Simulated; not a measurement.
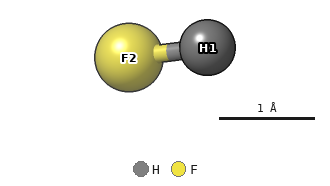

The starting structure (ball-and-stick view, seen at a tilt; atoms are numbered from 1 in the order of the input). Bond lengths as drawn: F–H 0.95 Å.

Geometry relaxation of HF

HF, computed with RKS PBE0-D4/def2-TZVP.

Figures and captions count atoms from 1; the log counts them from 0 in places.

### Output
```
Functional definition: PBE0
  name "PBE0"
  cite "Adamo & Barone, J. Chem. Phys. 110, 6158 (1999) doi:10.1063/1.478522"
  cite "Perdew, Burke & Ernzerhof, Phys. Rev. Lett. 77, 3865 (1996) doi:10.1103/PhysRevLett.77.3865"
  parent pbe
  parameter a = 0.25
  parameter kappa = 0.804
  parameter beta = 0.06672455060314922
  exchange = (1 - a)*pbe_x(kappa = kappa, mu = beta*pi^2/3) + a*exact_x
  correlation = pbe_c(beta = beta)
200 factors; their error is unknown
mean field evaluation 1: about -2730.3805 eV, gradient 3.1e1 eV
mean field evaluation 2: about -2728.9799 eV, gradient 4.6e1 eV
mean field evaluation 4: about -2731.7556 eV, gradient 1.4e-1 eV
mean field evaluation 8: about -2731.7682 eV, gradient 1.3e-3 eV
mean field -2731.76816937 eV, -100.3906285653 hartree, gradient 7.3e-6 eV, S^2 0.000000; 0 other end points of the search recorded, 0 dependent functions left out
the calculation of the forces begins
reference -2731.76817828 eV, -100.3906288930 hartree; 5, 5 occupied and 32, 32 virtual orbitals, 200 factors
relax step   1: F+E_penalty+E_count = -2731.76969399 eV  Δ(F+E_penalty+E_count) = +0.000e0 eV  max|allowed force component| = 1.394e0 eV/Å  Δτ_max = 0.0000 Å  (21 SCF iters, accepted)
these checks for a lower state are left out or cut short: starts, cluster_reference, orbital_swaps, neighbouring_geometries, increment
200 factors; their error is unknown
mean field evaluation 16: about -2731.7999 eV, gradient 1.9e-1 eV
mean field -2731.79991659 eV, -100.3917952541 hartree, gradient 2.5e-5 eV, S^2 0.000000; 0 other end points of the search recorded, 0 dependent functions left out
the calculation of the forces begins
reference -2731.79992514 eV, -100.3917955684 hartree; 5, 5 occupied and 32, 32 virtual orbitals, 200 factors
relax step   2: F+E_penalty+E_count = -2731.80143242 eV  Δ(F+E_penalty+E_count) = -3.174e-2 eV  max|allowed force component| = 3.426e-1 eV/Å  Δτ_max = 0.0134 Å  (24 SCF iters, accepted)
these checks for a lower state are left out or cut short: starts, cluster_reference, orbital_swaps, neighbouring_geometries, increment
200 factors; their error is unknown
mean field -2731.80168422 eV, -100.3918602135 hartree, gradient 2.5e-5 eV, S^2 0.000000; 0 other end points of the search recorded, 0 dependent functions left out
the calculation of the forces begins
reference -2731.80169265 eV, -100.3918605232 hartree; 5, 5 occupied and 32, 32 virtual orbitals, 200 factors
relax step   3: F+E_penalty+E_count = -2731.80319728 eV  Δ(F+E_penalty+E_count) = -1.765e-3 eV  max|allowed force component| = 3.312e-2 eV/Å  Δτ_max = 0.0042 Å  (25 SCF iters, accepted)
these checks for a lower state are left out or cut short: starts, cluster_reference, orbital_swaps, neighbouring_geometries, increment
200 factors; their error is unknown
mean field evaluation 32: about -2731.8017 eV, gradient 1.9e-1 eV
mean field -2731.80169123 eV, -100.3918604711 hartree, gradient 2.5e-5 eV, S^2 0.000000; 0 other end points of the search recorded, 0 dependent functions left out
the calculation of the forces begins
reference -2731.80169968 eV, -100.3918607815 hartree; 5, 5 occupied and 32, 32 virtual orbitals, 200 factors
relax step   4: F+E_penalty+E_count = -2731.80320470 eV  Δ(F+E_penalty+E_count) = -7.422e-6 eV  max|allowed force component| = 2.417e-2 eV/Å  Δτ_max = 0.0006 Å  (25 SCF iters, accepted)
these checks for a lower state are left out or cut short: starts, cluster_reference, orbital_swaps, neighbouring_geometries, increment
200 factors; their error is unknown
mean field -2731.80169997 eV, -100.3918607921 hartree, gradient 2.5e-5 eV, S^2 0.000000; 0 other end points of the search recorded, 0 dependent functions left out
the calculation of the forces begins
reference -2731.80170840 eV, -100.3918611022 hartree; 5, 5 occupied and 32, 32 virtual orbitals, 200 factors
relax step   5: F+E_penalty+E_count = -2731.80321326 eV  Δ(F+E_penalty+E_count) = -8.560e-6 eV  max|allowed force component| = 2.541e-5 eV/Å  Δτ_max = 0.0003 Å  (24 SCF iters, accepted)
200 factors; their error is unknown
mean field evaluation 64: about -2731.8017 eV, gradient 6.9e-6 eV
```

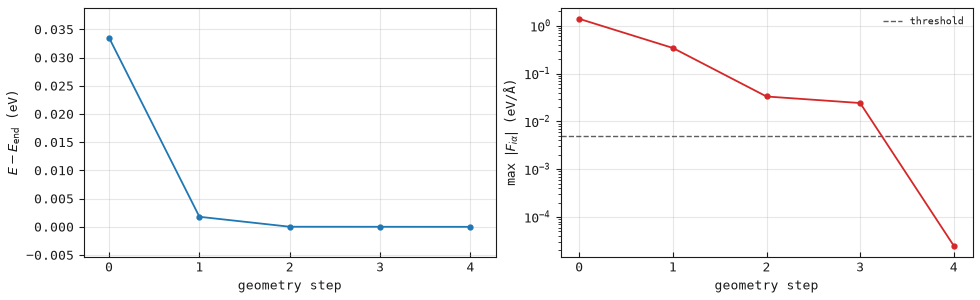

Progress of the relaxation, step by step (the first geometry is step 0 here and step 1 in the log).

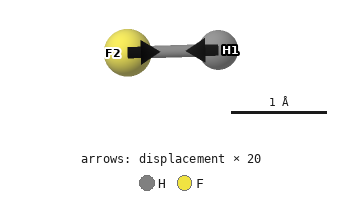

The starting structure with the displacements as black arrows, magnified 20 times (ball-and-stick view, seen at a tilt). The two geometries are laid on each other by the best rigid fit. The energy falls by 0.034 eV in 4 geometry steps. Largest force component: 1.4 eV/Å at the start, under 0.0001 eV/Å at the end. The largest moves after the best rigid fit, 0.017 Å, are those of H1 and F2. Largest moves by element: H 0.017 Å, F 0.017 Å. Distances before and after: H1–F2 0.955 → 0.920 Å. (Atoms are counted from 1 in the order of the input.)

```
mean field -2731.80169997 eV, -100.3918607921 hartree, gradient 2.5e-5 eV, S^2 0.000000; 1 other end points of the search recorded, 0 dependent functions left out
the calculation of the forces begins
reference -2731.80170840 eV, -100.3918611022 hartree; 5, 5 occupied and 32, 32 virtual orbitals, 200 factors
Total energy: -2731.80322170 eV, -100.3919167147 hartree
Atom 0 at    -0.420293    -0.947898     1.637382 Å, force     0.000025    -0.000013     0.000018 eV/Å
Atom 1 at     0.270357    -1.312055     2.124097 Å, force    -0.000025     0.000013    -0.000018 eV/Å
Dipole moment:    -0.300884     0.158646    -0.212039 e Å
```

### Trajectory as extended XYZ (Å, eV, eV/Å), 5 frames, from step=1 to step=5
```
2
Properties=species:S:1:pos:R:3:forces:R:3 step=1 energy=-2731.76969
H    -0.4333   -0.9410    1.6282    1.3942  -0.7351   0.9825
F     0.2834   -1.3189    2.1333   -1.3942   0.7351  -0.9825
2
Properties=species:S:1:pos:R:3:forces:R:3 step=2 energy=-2731.80143
H    -0.4232   -0.9464    1.6353    0.3426  -0.1806   0.2414
F     0.2733   -1.3136    2.1261   -0.3426   0.1806  -0.2414
2
Properties=species:S:1:pos:R:3:forces:R:3 step=3 energy=-2731.80320
H    -0.4200   -0.9480    1.6376   -0.0331   0.0175  -0.0233
F     0.2701   -1.3119    2.1239    0.0331  -0.0175   0.0233
2
Properties=species:S:1:pos:R:3:forces:R:3 step=4 energy=-2731.80321
H    -0.4205   -0.9478    1.6372    0.0242  -0.0127   0.0170
F     0.2706   -1.3122    2.1242   -0.0242   0.0127  -0.0170
2
Properties=species:S:1:pos:R:3:forces:R:3 step=5 energy=-2731.80321
H    -0.4203   -0.9479    1.6374    0.0000   0.0000   0.0000
F     0.2704   -1.3121    2.1241    0.0000   0.0000   0.0000
```

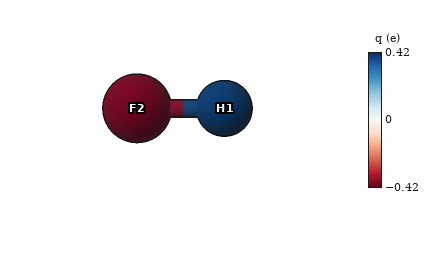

Mulliken charges, as the colour of each atom (ball-and-stick view, seen on its broad side; atoms are numbered from 1 in the order of the input; Mulliken charges depend strongly on the basis). By element: H +0.40 and F −0.40 e.

The run was set up as follows.

### Input file
```yaml
crystal:
  periodic: [false, false, false]
  atoms:
    - {symbol: H, position_ang: [-0.433290, -0.941045, 1.628222]}
    - {symbol: F, position_ang: [0.283354, -1.318908, 2.133257]}
basis:
  gaussian: {orbitals: def2-TZVP}
hamiltonian: {xc: pbe0, dispersion: d4}
relax: {f_tol: 0.005, max_steps: 200}
```

Command:
```bash
dft run in.yaml --threads 8 --pin off --events-out ev --progress --plain --max-ram 19148MiB
```

### Key numbers

| quantity | value |
| --- | --- |
| outcome | converged |
| total energy | −2731.8032 eV |
| mean-field energy | −2731.8017 eV |
| dispersion energy | −0.0015 eV |
| SCF solution under orbital rotations | stable |
| largest force (length of the vector) at the end | under 0.001 eV/Å |
| dipole moment | 1.93 D |
| hardware | 8 threads of Arm Neoverse V1, 23 GiB of memory available, shared host |
| peak memory | 0.48 GiB |

Time and hardware: the PBE0-D4/def2-TZVP relaxation behind this (2 atoms in its input) took 0.5 s on 8 threads of Arm Neoverse V1. The machine was shared, so the time is rough. The program was a development build.
